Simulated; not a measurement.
# Zr₂ (quintet): B3LYP, wB97M-V, B2PLYP over vertical spin and charge gaps, def2-QZVPP

Aim: run Zr₂ (quintet) with these functionals over vertical spin and charge gaps, and hold them against the top wave-function level at the same points.

Computed with an electronic-structure code, Gaussian basis. Level: def2-QZVPP, all electrons in the functionals, frozen cores in the correlation of double hybrids and RPA.

Plan: B3LYP, wB97M-V, B2PLYP, at charge 0, quintet; charge 0, triplet; charge 0, septet; charge 1, quartet; charge 1, sextet.

### Step 1. What is computed

The geometry is a PBE0/def2-TZVP stationary point (not a proven minimum). No spin-orbit coupling is included. Elements past krypton take def2 core potentials.

2 atoms, charge 0, spin multiplicity 5.

Atoms are counted from 1 here; the program's logs count them from 0.

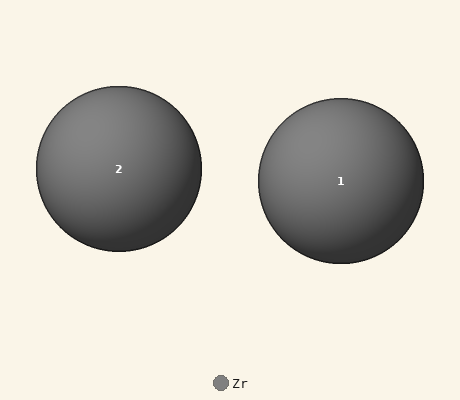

The structure; zirconium grey; atoms are numbered from 1 in the order of the file.

No dispersion term is added; wB97M-V holds VV10 nonlocal correlation. B3LYP takes the VWN-RPA correlation.

The geometry shown and the zero of energy belong to the point charge 0, quintet. The yardstick, UCCSD(T), and other wave-function levels (R restricted, U unrestricted, valence and pair active spaces) come from earlier runs.

### Step 2. B3LYP, charge 0, quintet

The input, in.yaml:

```yaml
crystal:
  periodic: [false, false, false]
  atoms:
    - {symbol: Zr, position_ang: [0.000000, 0.000000, 0.000000]}
    - {symbol: Zr, position_ang: [0.000000, 0.000000, 2.387600]}
basis:
  gaussian: {orbitals: "def2-QZVPP.json"}
magnetization: {spin_polarized: true, initial_magnetization: 4}
hamiltonian: {xc: {name: B3LYP}}
```

The run is started by

```
$ dft run in.yaml --threads 2 --pin off --events-out ev --progress --plain --max-ram 24576MiB --backend cuda --devices 0, --max-vram 18GiB
```

Standard output:

```text
Functional definition: B3LYP
  name "B3LYP"
  cite "Stephens, Devlin, Chabalowski & Frisch, J. Phys. Chem. 98, 11623 (1994) doi:10.1021/j100096a001"
  cite "Becke, Phys. Rev. A 38, 3098 (1988) doi:10.1103/PhysRevA.38.3098"
  cite "Lee, Yang & Parr, Phys. Rev. B 37, 785 (1988) doi:10.1103/PhysRevB.37.785"
  cite "Vosko, Wilk & Nusair, Can. J. Phys. 58, 1200 (1980) doi:10.1139/p80-159"
  parameter a0 = 0.2
  parameter ax = 0.72
  parameter ac = 0.81
  exchange = (1 - a0 - ax)*slater_x + ax*b88_x + a0*exact_x
  correlation = (1 - ac)*vwn_rpa_c + ac*lyp_c
812 factors; their error is unknown
mean field evaluation 1: about -2546.3048 eV, gradient 3.8e1 eV
mean field evaluation 2: about -2469.5280 eV, gradient 8.5e1 eV
mean field evaluation 4: about -2555.1440 eV, gradient 5.5e0 eV
mean field evaluation 8: about -2555.4032 eV, gradient 1.4e0 eV
mean field evaluation 16: about -2555.4317 eV, gradient 1.6e-3 eV
mean field evaluation 32: about -2555.4351 eV, gradient 5.4e-1 eV
mean field evaluation 64: about -2555.4304 eV, gradient 1.4e-1 eV
mean field evaluation 96: about -2555.3048 eV, gradient 4.7e0 eV
mean field evaluation 128: about -2555.4662 eV, gradient 8.5e-2 eV
mean field evaluation 160: about -2555.4669 eV, gradient 6.5e-2 eV
mean field -2555.46790594 eV, -93.9117133848 hartree, gradient 7.7e-6 eV, S^2 6.042464; 20 other end points of the search recorded, 0 dependent functions left out
reference -2555.46807656 eV, -93.9117196551 hartree; 14, 10 occupied and 148, 152 virtual orbitals, 812 factors
Total energy: -2555.46807656 eV, -93.9117196551 hartree
```

Wall time 12 s (1 × H100 (card shared with other runs) with 2 threads of AMD EPYC 7R13, shared host); peak host memory 0.85 GiB.

From the report: ⟨S²⟩ of the determinant 6.042 (pure quintet: 6.00).

### Step 3. B3LYP, charge 0, triplet

in.yaml, as its differences from that of step 2:

```diff
@@ -7,3 +7,3 @@
   gaussian: {orbitals: "def2-QZVPP.json"}
-magnetization: {spin_polarized: true, initial_magnetization: 4}
+magnetization: {spin_polarized: true, initial_magnetization: 2}
 hamiltonian: {xc: {name: B3LYP}}
```

Same command.

Standard output, cut to the lines that bear on the results:

```text
Functional definition: B3LYP
  name "B3LYP"
  cite "Stephens, Devlin, Chabalowski & Frisch, J. Phys. Chem. 98, 11623 (1994) doi:10.1021/j100096a001"
  cite "Becke, Phys. Rev. A 38, 3098 (1988) doi:10.1103/PhysRevA.38.3098"
  cite "Lee, Yang & Parr, Phys. Rev. B 37, 785 (1988) doi:10.1103/PhysRevB.37.785"
  cite "Vosko, Wilk & Nusair, Can. J. Phys. 58, 1200 (1980) doi:10.1139/p80-159"
[...]
812 factors; their error is unknown
[...]
mean field -2555.91138387 eV, -93.9280108982 hartree, gradient 7.8e-6 eV, S^2 2.017239; 18 other end points of the search recorded, 0 dependent functions left out
reference -2555.91155510 eV, -93.9280171910 hartree; 13, 11 occupied and 149, 151 virtual orbitals, 812 factors
Total energy: -2555.91155510 eV, -93.9280171910 hartree
```

Run time: 37 s. Hardware: 1 × H100 (card shared with other runs) with 2 threads of AMD EPYC 7R13, shared host; peak host memory 0.86 GiB.

From the report: ⟨S²⟩ of the determinant 2.017 (pure triplet: 2.00).

From charge 0, quintet: -0.443 eV.

### Step 4. B3LYP, charge 0, septet

in.yaml, as its differences from that of step 3:

```diff
@@ -7,3 +7,3 @@
   gaussian: {orbitals: "def2-QZVPP.json"}
-magnetization: {spin_polarized: true, initial_magnetization: 2}
+magnetization: {spin_polarized: true, initial_magnetization: 6}
 hamiltonian: {xc: {name: B3LYP}}
```

Launched as before.

Standard output, cut to the lines that bear on the results:

```text
Functional definition: B3LYP
  name "B3LYP"
  cite "Stephens, Devlin, Chabalowski & Frisch, J. Phys. Chem. 98, 11623 (1994) doi:10.1021/j100096a001"
  cite "Becke, Phys. Rev. A 38, 3098 (1988) doi:10.1103/PhysRevA.38.3098"
  cite "Lee, Yang & Parr, Phys. Rev. B 37, 785 (1988) doi:10.1103/PhysRevB.37.785"
  cite "Vosko, Wilk & Nusair, Can. J. Phys. 58, 1200 (1980) doi:10.1139/p80-159"
[...]
812 factors; their error is unknown
[...]
mean field -2555.04598422 eV, -93.8962080478 hartree, gradient 1.0e-5 eV, S^2 12.010457; 15 other end points of the search recorded, 0 dependent functions left out
reference -2555.04615622 eV, -93.8962143686 hartree; 15, 9 occupied and 147, 153 virtual orbitals, 812 factors
Total energy: -2555.04615622 eV, -93.8962143686 hartree
```

Wall time 15 s (1 × H100 (card shared with other runs) with 2 threads of AMD EPYC 7R13, shared host); peak host memory 0.86 GiB.

From the report: ⟨S²⟩ of the determinant 12.010 (pure septet: 12.00).

From charge 0, quintet: +0.422 eV.

### Step 5. B3LYP, charge 1, quartet

in.yaml, as its differences from that of step 4:

```diff
@@ -7,3 +7,4 @@
   gaussian: {orbitals: "def2-QZVPP.json"}
-magnetization: {spin_polarized: true, initial_magnetization: 6}
+total_charge: 1
+magnetization: {spin_polarized: true, initial_magnetization: 3}
 hamiltonian: {xc: {name: B3LYP}}
```

The command is unchanged.

Standard output, cut to the lines that bear on the results:

```text
Functional definition: B3LYP
  name "B3LYP"
  cite "Stephens, Devlin, Chabalowski & Frisch, J. Phys. Chem. 98, 11623 (1994) doi:10.1021/j100096a001"
  cite "Becke, Phys. Rev. A 38, 3098 (1988) doi:10.1103/PhysRevA.38.3098"
  cite "Lee, Yang & Parr, Phys. Rev. B 37, 785 (1988) doi:10.1103/PhysRevB.37.785"
  cite "Vosko, Wilk & Nusair, Can. J. Phys. 58, 1200 (1980) doi:10.1139/p80-159"
[...]
812 factors; their error is unknown
[...]
mean field -2550.02425216 eV, -93.7116627984 hartree, gradient 3.5e-6 eV, S^2 3.831836; 13 other end points of the search recorded, 0 dependent functions left out
reference -2550.02443908 eV, -93.7116696676 hartree; 13, 10 occupied and 149, 152 virtual orbitals, 812 factors
Total energy: -2550.02443908 eV, -93.7116696676 hartree
```

Wall time 15 s (1 × H100 (card shared with other runs) with 2 threads of AMD EPYC 7R13, shared host); peak host memory 0.85 GiB.

From the report: ⟨S²⟩ of the determinant 3.832 (pure quartet: 3.75).

From charge 0, quintet: +5.444 eV.

### Step 6. B3LYP, charge 1, sextet

in.yaml, as its differences from that of step 5:

```diff
@@ -8,3 +8,3 @@
 total_charge: 1
-magnetization: {spin_polarized: true, initial_magnetization: 3}
+magnetization: {spin_polarized: true, initial_magnetization: 5}
 hamiltonian: {xc: {name: B3LYP}}
```

Launched as before.

Standard output, cut to the lines that bear on the results:

```text
Functional definition: B3LYP
  name "B3LYP"
  cite "Stephens, Devlin, Chabalowski & Frisch, J. Phys. Chem. 98, 11623 (1994) doi:10.1021/j100096a001"
  cite "Becke, Phys. Rev. A 38, 3098 (1988) doi:10.1103/PhysRevA.38.3098"
  cite "Lee, Yang & Parr, Phys. Rev. B 37, 785 (1988) doi:10.1103/PhysRevB.37.785"
  cite "Vosko, Wilk & Nusair, Can. J. Phys. 58, 1200 (1980) doi:10.1139/p80-159"
[...]
the host takes the grids with the factors
812 factors; their error is unknown
[...]
mean field -2549.60764683 eV, -93.6963528348 hartree, gradient 6.7e-6 eV, S^2 8.760250; 15 other end points of the search recorded, 0 dependent functions left out
reference -2549.60783483 eV, -93.6963597439 hartree; 14, 9 occupied and 148, 153 virtual orbitals, 812 factors
Total energy: -2549.60783483 eV, -93.6963597439 hartree
```

Run time: 57 s. Hardware: 1 × H100 (card shared with other runs) with 2 threads of AMD EPYC 7R13, shared host; peak host memory 1.1 GiB.

From the report: ⟨S²⟩ of the determinant 8.760 (pure sextet: 8.75).

From charge 0, quintet: +5.860 eV.

### Step 7. wB97M-V, charge 0, quintet

The input, in.yaml:

```yaml
crystal:
  periodic: [false, false, false]
  atoms:
    - {symbol: Zr, position_ang: [0.000000, 0.000000, 0.000000]}
    - {symbol: Zr, position_ang: [0.000000, 0.000000, 2.387600]}
basis:
  gaussian: {orbitals: "def2-QZVPP.json"}
magnetization: {spin_polarized: true, initial_magnetization: 4}
hamiltonian: {xc: {name: wB97M-V}}
output: {orbitals: {seedname: orbitals}}
```

Launched as before.

Standard output, cut to the lines that bear on the results:

```text
Functional definition: wB97M-V
  name "wB97M-V"
  cite "Mardirossian & Head-Gordon, J. Chem. Phys. 144, 214110 (2016) doi:10.1063/1.4952647"
  cite "Becke, J. Chem. Phys. 107, 8554 (1997) doi:10.1063/1.475007"
  cite "Vydrov & Van Voorhis, J. Chem. Phys. 133, 244103 (2010) doi:10.1063/1.3521275"
  # Of w^i u^j: cxij and so on, Table III.
[...]
  gx(w, u) = 1 - cx + cx01*u + cx10*w
  gss(w, u) = css00 + css04*u^4 + css10*w + css20*w^2 + css43*w^4*u^3
  gos(w, u) = cos00 + cos10*w + (cos20 + cos21*u)*w^2 + (cos60 + cos61*u)*w^6
[...]
      + integral(e_c_pw_mod_opposite_spin*gos(b97_w_opposite, b97_u_opposite)) + vv10(b, c)
780 factors; their error is unknown
218 factors; integrals over basis functions are off by at most 5.2e-5 eV
[...]
mean field -2549.24789271 eV, -93.6831321147 hartree, gradient 9.6e-6 eV, S^2 6.064629; 6 other end points of the search recorded, 0 dependent functions left out
reference -2549.24792861 eV, -93.6831334341 hartree; 14, 10 occupied and 148, 152 virtual orbitals, 780 factors
Total energy: -2549.24792861 eV, -93.6831334341 hartree
```

It took 18 s on 1 × H100 (card shared with other runs) with 2 threads of AMD EPYC 7R13, shared host; peak host memory 1.1 GiB.

From the report: ⟨S²⟩ of the determinant 6.065 (pure quintet: 6.00).

### Step 8. wB97M-V, charge 0, triplet

in.yaml, as its differences from that of step 7:

```diff
@@ -7,3 +7,3 @@
   gaussian: {orbitals: "def2-QZVPP.json"}
-magnetization: {spin_polarized: true, initial_magnetization: 4}
+magnetization: {spin_polarized: true, initial_magnetization: 2}
 hamiltonian: {xc: {name: wB97M-V}}
```

Same command.

Standard output, cut to the lines that bear on the results:

```text
Functional definition: wB97M-V
  name "wB97M-V"
  cite "Mardirossian & Head-Gordon, J. Chem. Phys. 144, 214110 (2016) doi:10.1063/1.4952647"
  cite "Becke, J. Chem. Phys. 107, 8554 (1997) doi:10.1063/1.475007"
  cite "Vydrov & Van Voorhis, J. Chem. Phys. 133, 244103 (2010) doi:10.1063/1.3521275"
  # Of w^i u^j: cxij and so on, Table III.
[...]
  gx(w, u) = 1 - cx + cx01*u + cx10*w
  gss(w, u) = css00 + css04*u^4 + css10*w + css20*w^2 + css43*w^4*u^3
  gos(w, u) = cos00 + cos10*w + (cos20 + cos21*u)*w^2 + (cos60 + cos61*u)*w^6
[...]
      + integral(e_c_pw_mod_opposite_spin*gos(b97_w_opposite, b97_u_opposite)) + vv10(b, c)
780 factors; their error is unknown
218 factors; integrals over basis functions are off by at most 5.2e-5 eV
[...]
mean field -2549.74048821 eV, -93.7012346655 hartree, gradient 7.6e-6 eV, S^2 2.016768; 3 other end points of the search recorded, 0 dependent functions left out
reference -2549.74052372 eV, -93.7012359704 hartree; 13, 11 occupied and 149, 151 virtual orbitals, 780 factors
Total energy: -2549.74052372 eV, -93.7012359704 hartree
```

It took 23 s on 1 × H100 (card shared with other runs) with 2 threads of AMD EPYC 7R13, shared host; peak host memory 1.1 GiB.

From the report: ⟨S²⟩ of the determinant 2.017 (pure triplet: 2.00).

From charge 0, quintet: -0.493 eV.

### Step 9. wB97M-V, charge 0, septet

in.yaml, as its differences from that of step 8:

```diff
@@ -7,3 +7,3 @@
   gaussian: {orbitals: "def2-QZVPP.json"}
-magnetization: {spin_polarized: true, initial_magnetization: 2}
+magnetization: {spin_polarized: true, initial_magnetization: 6}
 hamiltonian: {xc: {name: wB97M-V}}
```

Launched as before.

Standard output, cut to the lines that bear on the results:

```text
Functional definition: wB97M-V
  name "wB97M-V"
  cite "Mardirossian & Head-Gordon, J. Chem. Phys. 144, 214110 (2016) doi:10.1063/1.4952647"
  cite "Becke, J. Chem. Phys. 107, 8554 (1997) doi:10.1063/1.475007"
  cite "Vydrov & Van Voorhis, J. Chem. Phys. 133, 244103 (2010) doi:10.1063/1.3521275"
  # Of w^i u^j: cxij and so on, Table III.
[...]
  gx(w, u) = 1 - cx + cx01*u + cx10*w
  gss(w, u) = css00 + css04*u^4 + css10*w + css20*w^2 + css43*w^4*u^3
  gos(w, u) = cos00 + cos10*w + (cos20 + cos21*u)*w^2 + (cos60 + cos61*u)*w^6
[...]
      + integral(e_c_pw_mod_opposite_spin*gos(b97_w_opposite, b97_u_opposite)) + vv10(b, c)
780 factors; their error is unknown
218 factors; integrals over basis functions are off by at most 5.2e-5 eV
[...]
mean field -2549.15793275 eV, -93.6798261474 hartree, gradient 2.3e-5 eV, S^2 12.011013; 6 other end points of the search recorded, 0 dependent functions left out
reference -2549.15796852 eV, -93.6798274619 hartree; 15, 9 occupied and 147, 153 virtual orbitals, 780 factors
Total energy: -2549.15796852 eV, -93.6798274619 hartree
```

Wall time 22 s (1 × H100 (card shared with other runs) with 2 threads of AMD EPYC 7R13, shared host); peak host memory 1.1 GiB.

From the report: ⟨S²⟩ of the determinant 12.011 (pure septet: 12.00).

From charge 0, quintet: +0.090 eV.

(Continued in part 2 of 2.)
